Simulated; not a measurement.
# Formation energy of Ba_Ga in GaN

Ba on a Ga site (Ba_Ga) in GaN (P6₃mc), in a supercell of 72 atoms, by r²SCAN. Formation energies are given with chemical potentials of the pure elements. For Ga that is the Ga-rich limit. Other conditions shift all charge states alike, by an amount that depends on the compounds of Ba too. Each straight piece belongs to one charge state, whose charge is the slope; dots mark the transition levels.

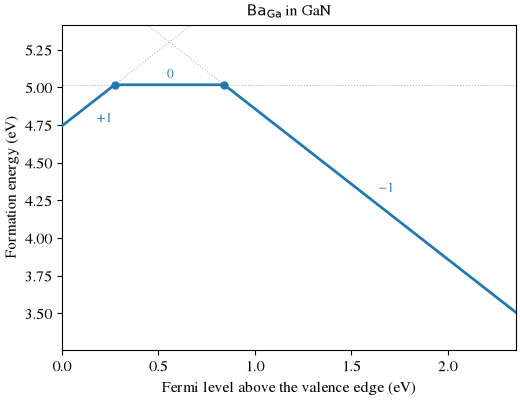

From the valence edge to the conduction edge the lowest charge state goes +1 → 0 → −1. The transition levels are ε(+1/0) = 0.27 eV and ε(0/−1) = 0.84 eV, counted from the valence edge.

| charge state | formation energy at the valence edge (eV) | at the conduction edge (eV) |
| --- | --- | --- |
| +1 | 4.74 | 7.09 |
| 0 | 5.02 | 5.02 |
| −1 | 5.86 | 3.51 |

Charge states from +1 to −1 were run. Charged states carry corrections for the periodic images and the potential's zero, of up to 0.45 eV. The gap is 2.35 eV in r²SCAN, as a rule still less than the measured one. Ba is taken from the pure element. If one of its compounds is more stable under these conditions, the defect costs more, by the same amount in every charge state.

Unless a measurement is named, the values are calculated.

Wall times in the study that this comes from, which may hold more runs than are used here, all on 4 threads of Arm Neoverse V1, shared host:

| run | level | formula | atoms | charge | k-mesh | cutoff | runs | wall time |
| --- | --- | --- | --- | --- | --- | --- | --- | --- |
| relaxation of atoms | r2SCAN | BaGa35N36 | 72 | -1 | 1×1×1 | 500 eV | 1 | 6.1 min |
| relaxation of atoms | r2SCAN, spin-polarised | BaGa35N36 | 72 | 0 | 1×1×1 | 500 eV | 1 | 23 min |
| relaxation of atoms | r2SCAN | BaGa35N36 | 72 | +1 | 1×1×1 | 500 eV | 1 | 12 min |
| relaxation of atoms | r2SCAN, spin-polarised | BaGa35N36 | 72 | +1 | 1×1×1 | 500 eV | 1 | 17 min |
| relaxation of atoms and bands | r2SCAN | GaN | 4 | 0 | 3×3×2 | 500 eV | 1 | 8.6 s |
| SCF, from a saved state | r2SCAN | BaGa35N36 | 72 | -1 | 2×2×2 | 500 eV | 1 | 4.5 min |
| SCF, from a saved state | r2SCAN, spin-polarised | BaGa35N36 | 72 | 0 | 2×2×2 | 500 eV | 3 | 12 to 17 min each |
| SCF and fields at the nuclei, from a saved state | r2SCAN, spin-polarised | BaGa35N36 | 72 | 0 | 2×2×2 | 500 eV | 1 | 11 min |
| SCF, from a saved state | r2SCAN | BaGa35N36 | 72 | +1 | 2×2×2 | 500 eV | 1 | 4.1 min |
| SCF and fields at the nuclei, from a saved state | r2SCAN, spin-polarised | BaGa35N36 | 72 | +1 | 2×2×2 | 500 eV | 1 | 10 min |
| SCF and bands | r2SCAN | GaN | 4 | 0 | 6×6×4 | 500 eV | 1 | 6.5 s |
| place-levels (post-processing) | r2SCAN | BaGa35N36 | 72 | 0 | – | – | 1 | 0.59 s |

Each time is that of one step. Some steps read the files of earlier runs, which need not all be listed here.
